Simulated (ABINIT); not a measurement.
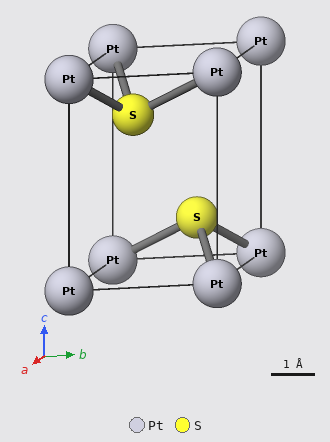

**Figure 1.** The structure (ball-and-stick view of the cell of the calculation, seen slightly off an axis).

# Run report: PtS2, dielectric calculation (part 1 of 3)

PtS2 (P-3m1, 3 atoms in the cell), computed with Kohn-Sham DFT of a periodic cell, LDA, PseudoDojo NC SR LDA v0.4.1 standard, no spin polarisation (ABINIT 10.8.3).

The structure derives from an entry of the Crystallography Open Database.

The input
```
# Datasets
ndtset 3

# Pseudopotentials
pp_dirpath "./"
pseudos "Pt.upf, S.upf"

# Structure
acell 3*1.0
rprim
     6.6956776048     0.0000000000     0.0000000000
    -3.3478388024     5.7986269013     0.0000000000
     0.0000000000     0.0000000000     9.5219519968
ntypat 2
znucl 78 16
natom 3
typat 1 2 2
xred
            0.0            0.0            0.0
            2/3            1/3   0.7730000000
            1/3            2/3   0.2270000000

# Plane-wave basis
ecut 35.0

# k points
ngkpt 4 4 4
nshiftk 1
shiftk 0.0 0.0 0.5

# Exchange and correlation
ixc 7

# Bands and occupations
nband 15
occopt 1

# SCF cycle
nstep 80
diemac 6.0

# Output
prteig 0
prtebands 0
prtwf 0
prtden 0
prtpot 0

# Dataset 1: ground state
kptopt1 1
tolvrs1 1.0e-15
prtwf1 1

# Dataset 2: derivatives of the wave functions by k
iscf2 -3
rfelfd2 2
rfdir2 1 1 1
getwfk2 1
kptopt2 2
nqpt2 1
qpt2 0.0 0.0 0.0
tolwfr2 1.0e-18
prtwf2 1

# Dataset 3: response at q = 0 to electric field
rfelfd3 3
rfdir3 1 1 1
getwfk3 1
getddk3 2
kptopt3 2
nqpt3 1
qpt3 0.0 0.0 0.0
tolvrs3 1.0e-8
```

File mrgddb.in
```
merged_DDB
PtS2
2
runo_DS1_DDB
runo_DS3_DDB
```

File anaddb.abi
```
ddb_filepath "merged_DDB"
output_file "anaddb.abo"
outdata_prefix "ana"
asr 1
chneut 1
dipdip 1
dieflag 2
enunit 0
```

Run as:
```bash
mpirun --bind-to none -np 4 abinit run.abi > log 2>&1
mrgddb < mrgddb.in > mrgddb.log 2>&1
anaddb anaddb.abi > anaddb.log 2>&1
```

The program's output
```
.Version 10.8.3 of ABINIT
 DATASET    1 : space group P-3 m 1 (#164); Bravais hP (primitive hexag.)
================================================================================
 Values of the parameters that define the memory need for DATASET  1.
     intxc =       0    ionmov =       0      iscf =       7    lmnmax =       8
     lnmax =       8     mgfft =      54  mpssoang =       4    mqgrid =    3001
     natom =       3  nloc_mem =       1    nspden =       1   nspinor =       1
    nsppol =       1      nsym =      12    n1xccc =    2501    ntypat =       2
    occopt =       1   xclevel =       1
       mpw =        3695          nfft =       69984          nkpt =          10
================================================================================
================================================================================

 DATASET    2 : space group P-3 m 1 (#164); Bravais hP (primitive hexag.)
================================================================================
 Values of the parameters that define the memory need for DATASET  2 (RF).
     intxc =       0      iscf =      -3    lmnmax =       8     lnmax =       8
     mgfft =      54  mpssoang =       4    mqgrid =    3001     natom =       3
  nloc_mem =       1    nspden =       1   nspinor =       1    nsppol =       1
      nsym =      12    n1xccc =    2501    ntypat =       2    occopt =       1
   xclevel =       1
      nfft =       69984          nkpt =          32
================================================================================
================================================================================

 DATASET    3 : space group P-3 m 1 (#164); Bravais hP (primitive hexag.)
================================================================================
 Values of the parameters that define the memory need for DATASET  3 (RF).
     intxc =       0      iscf =       7    lmnmax =       8     lnmax =       8
     mgfft =      54  mpssoang =       4    mqgrid =    3001     natom =       3
  nloc_mem =       1    nspden =       1   nspinor =       1    nsppol =       1
      nsym =      12    n1xccc =    2501    ntypat =       2    occopt =       1
   xclevel =       1
      nfft =       69984          nkpt =          32
================================================================================
================================================================================

--------------------------------------------------------------------------------
------------- Echo of variables that govern the present computation ------------
--------------------------------------------------------------------------------
 -outvars: echo values of preprocessed input variables --------
            acell      1.0000000000E+00  1.0000000000E+00  1.0000000000E+00 Bohr
              amu      1.95080000E+02  3.20660000E+01
           diemac      6.00000000E+00
             ecut      3.50000000E+01 Hartree
           getddk1          0
           getddk2          0
           getddk3          2
           getwfk1          0
           getwfk2          1
           getwfk3          1
             iscf1          7
             iscf2         -3
             iscf3          7
              ixc           7
           jdtset        1    2    3
           kptopt1          1
           kptopt2          2
           kptopt3          2
         kptrlatt        4    0    0      0    4    0      0    0    4
          kptrlen      2.67827104E+01
            natom           3
            nband1         15
            nband2         15
            nband3         15
           ndtset           3
            ngfft          36      36      54
             nkpt1         10
             nkpt2         32
             nkpt3         32
             nqpt1          0
             nqpt2          1
             nqpt3          1
            nstep          80
             nsym          12
           ntypat           2
        optdriver1          0
        optdriver2          1
        optdriver3          1
           prtden           0
        prtebands           0
           prteig           0
            prtwf1          1
            prtwf2          1
            prtwf3          0
           rfelfd1          0
           rfelfd2          2
           rfelfd3          3
            rprim      6.6956776048E+00  0.0000000000E+00  0.0000000000E+00
                      -3.3478388024E+00  5.7986269013E+00  0.0000000000E+00
                       0.0000000000E+00  0.0000000000E+00  9.5219519968E+00
           shiftk      0.00000000E+00  0.00000000E+00  5.00000000E-01
          spgroup         164
           tolvrs1     1.00000000E-15
           tolvrs2     0.00000000E+00
           tolvrs3     1.00000000E-08
           tolwfr1     0.00000000E+00
           tolwfr2     1.00000000E-18
           tolwfr3     0.00000000E+00
            typat      1  2  2
           xangst      0.0000000000E+00  0.0000000000E+00  0.0000000000E+00
                       1.7715999988E+00  1.0228337362E+00  3.8949923974E+00
                      -3.0056425960E-16  2.0456674724E+00  1.1438075992E+00
            xcart      0.0000000000E+00  0.0000000000E+00  0.0000000000E+00
                       3.3478388024E+00  1.9328756338E+00  7.3604688935E+00
                      -5.6798413389E-16  3.8657512675E+00  2.1614831033E+00
             xred      0.0000000000E+00  0.0000000000E+00  0.0000000000E+00
                       6.6666666667E-01  3.3333333333E-01  7.7300000000E-01
                       3.3333333333E-01  6.6666666667E-01  2.2700000000E-01
            znucl       78.00000   16.00000

================================================================================

 chkinp: Checking input parameters for consistency, jdtset=   1.

 chkinp: Checking input parameters for consistency, jdtset=   2.

 chkinp: Checking input parameters for consistency, jdtset=   3.

================================================================================
== DATASET  1 ==================================================================

--- !DatasetInfo
iteration_state: {dtset: 1, }
dimensions: {natom: 3, nkpt: 10, mband: 15, nsppol: 1, nspinor: 1, nspden: 1, mpw: 3695, }
cutoff_energies: {ecut:  35.0, pawecutdg:  -1.0, }
electrons: {nelect:   3.00000000E+01, charge:   0.00000000E+00, occopt:   1.00000000E+00, tsmear:   1.00000000E-02, }
meta: {optdriver: 0, ionmov: 0, optcell: 0, iscf: 7, paral_kgb: 0, }
...

 Exchange-correlation functional for the present dataset will be:
  LDA: Perdew-Wang 92 LSD fit to Ceperley-Alder data - ixc=7
  J.P.Perdew and Y.Wang, PRB 45, 13244 (1992)

 Real(R)+Recip(G) space primitive vectors, cartesian coordinates (Bohr,Bohr^-1):
 R(1)=  6.6956776  0.0000000  0.0000000  G(1)=  0.1493501  0.0862273  0.0000000
 R(2)= -3.3478388  5.7986269  0.0000000  G(2)=  0.0000000  0.1724546  0.0000000
 R(3)=  0.0000000  0.0000000  9.5219520  G(3)=  0.0000000  0.0000000  0.1050205
 Unit cell volume ucvol=  3.6969680E+02 bohr^3
 Angles (23,13,12)=  9.00000000E+01  9.00000000E+01  1.20000000E+02 degrees

 getcut: wavevector=  0.0000  0.0000  0.0000  ngfft=  36  36  54
         ecut(hartree)=     35.000   => boxcut(ratio)=   2.01887

--- Pseudopotential description ------------------------------------------------
- pspini: atom type   1  psp file is ./Pt.upf
  78.00000  18.00000  180309                  znucl, zion, pspdat
12 -1012 3 -1 1340                            pspcod,pspxc,lmax,lloc,mmax
     nproj     2     2     2     2

- pspini: atom type   2  psp file is ./S.upf
  16.00000   6.00000  180309                  znucl, zion, pspdat
12 -1012 2 -1 1132                            pspcod,pspxc,lmax,lloc,mmax
     nproj     2     2     2     0

   1.31476878E+03                                ecore*ucvol(ha*bohr**3)
--------------------------------------------------------------------------------

================================================================================

--- !BeginCycle
iteration_state: {dtset: 1, }
solver: {iscf: 7, nstep: 80, nline: 4, wfoptalg: 0, }
tolerances: {tolvrs: 1.00E-15, }
...

     iter   Etot(hartree)      deltaE(h)  residm     vres2
 ETOT  1  -151.70253309977    -1.517E+02 1.108E-01 3.923E+03
 ETOT  2  -150.88505282378     8.175E-01 3.979E-02 1.325E+04
 ETOT  3  -152.62642353701    -1.741E+00 1.866E-02 1.257E+03
 ETOT  4  -152.81560206365    -1.892E-01 1.676E-02 2.439E+02
 ETOT  5  -152.82094456130    -5.342E-03 1.569E-04 2.099E+02
 ETOT  6  -152.83842464835    -1.748E-02 7.685E-05 7.648E+01
 ETOT  7  -152.84867816787    -1.025E-02 9.910E-05 5.601E+00
 ETOT  8  -152.84929883465    -6.207E-04 1.936E-05 2.801E+00
 ETOT  9  -152.84970911693    -4.103E-04 1.402E-05 3.662E-02
 ETOT 10  -152.84971826990    -9.153E-06 3.428E-06 2.848E-03
 ETOT 11  -152.84971948343    -1.214E-06 1.099E-06 2.029E-03
 ETOT 12  -152.84972007509    -5.917E-07 2.856E-07 2.754E-05
 ETOT 13  -152.84972016926    -9.416E-08 1.160E-07 2.628E-05
 ETOT 14  -152.84972020224    -3.299E-08 2.997E-08 9.859E-07
 ETOT 15  -152.84972021207    -9.827E-09 1.271E-08 3.880E-07
 ETOT 16  -152.84972021536    -3.288E-09 3.421E-09 6.600E-08
 ETOT 17  -152.84972021643    -1.076E-09 1.448E-09 3.312E-08
 ETOT 18  -152.84972021680    -3.627E-10 3.874E-10 3.485E-09
 ETOT 19  -152.84972021691    -1.186E-10 1.704E-10 3.678E-09
 ETOT 20  -152.84972021696    -4.286E-11 4.485E-11 3.729E-10
 ETOT 21  -152.84972021696    -3.752E-12 2.134E-11 1.082E-08
 ETOT 22  -152.84972021697    -1.228E-11 4.846E-12 2.438E-10
 ETOT 23  -152.84972021698    -2.302E-12 2.905E-12 5.716E-09
 ETOT 24  -152.84972021697     1.648E-12 4.483E-13 1.558E-10
 ETOT 25  -152.84972021698    -4.803E-12 3.086E-13 3.211E-10
 ETOT 26  -152.84972021698     1.307E-12 4.018E-14 2.711E-10
 ETOT 27  -152.84972021697     5.258E-12 2.743E-14 3.731E-10
 ETOT 28  -152.84972021698    -5.059E-12 6.264E-15 1.182E-10
 ETOT 29  -152.84972021697     3.837E-12 1.061E-15 1.289E-11
 ETOT 30  -152.84972021697     1.421E-12 3.367E-16 3.233E-11
 ETOT 31  -152.84972021698    -4.462E-12 5.213E-17 5.430E-11
 ETOT 32  -152.84972021697     5.059E-12 7.260E-17 3.812E-11
 ETOT 33  -152.84972021697    -2.103E-12 2.067E-16 1.951E-12
 ETOT 34  -152.84972021697    -1.563E-12 8.482E-18 4.897E-12
 ETOT 35  -152.84972021698    -1.336E-12 4.095E-17 1.192E-14
 ETOT 36  -152.84972021698    -1.819E-12 2.876E-18 3.344E-15
 ETOT 37  -152.84972021697     4.832E-12 2.070E-18 1.903E-15
 ETOT 38  -152.84972021698    -4.349E-12 2.544E-19 7.490E-16

 At SCF step   38       vres2   =  7.49E-16 < tolvrs=  1.00E-15 =>converged.

 Cartesian components of stress tensor (hartree/bohr^3)
  sigma(1 1)= -9.26143161E-05  sigma(3 2)=  0.00000000E+00
  sigma(2 2)= -9.26143161E-05  sigma(3 1)=  0.00000000E+00
  sigma(3 3)= -4.83830792E-05  sigma(2 1)=  0.00000000E+00

--- !ResultsGS
iteration_state: {dtset: 1, }
comment   : Summary of ground state results
lattice_vectors:
- [  6.6956776,   0.0000000,   0.0000000, ]
- [ -3.3478388,   5.7986269,   0.0000000, ]
- [  0.0000000,   0.0000000,   9.5219520, ]
lattice_lengths: [   6.69568,    6.69568,    9.52195, ]
lattice_angles: [ 90.000,  90.000, 120.000, ] # degrees, (23, 13, 12)
lattice_volume:   3.6969680E+02
convergence: {deltae: -4.349E-12, res2:  7.490E-16, residm:  2.544E-19, diffor: null, }
etotal    :  -1.52849720E+02
entropy   :   0.00000000E+00
fermie    :   2.69319775E-01
cartesian_stress_tensor: # hartree/bohr^3
- [ -9.26143161E-05,   0.00000000E+00,   0.00000000E+00, ]
- [  0.00000000E+00,  -9.26143161E-05,   0.00000000E+00, ]
- [  0.00000000E+00,   0.00000000E+00,  -4.83830792E-05, ]
pressure_GPa:   2.2910E+00
xred      :
- [  0.0000E+00,   0.0000E+00,   0.0000E+00, Pt]
- [  6.6667E-01,   3.3333E-01,   7.7300E-01,  S]
- [  3.3333E-01,   6.6667E-01,   2.2700E-01,  S]
cartesian_forces: # hartree/bohr
- [ -1.34048928E-29,  -7.73931849E-30,  -0.00000000E+00, ]
- [  2.68097857E-29,   3.86965924E-29,  -1.73281261E-02, ]
- [ -1.34048928E-29,  -3.09572740E-29,   1.73281261E-02, ]
force_length_stats: {min:   1.54786370E-29, max:   1.73281261E-02, mean:   1.15520841E-02, }
...

 Integrated electronic density in atomic spheres:
 ------------------------------------------------
 Atom  Sphere_radius  Integrated_density
    1        2.00000         14.49689949
    2        2.00000          3.90122169
    3        2.00000          3.90122169
================================================================================

 ----iterations are completed or convergence reached----
```
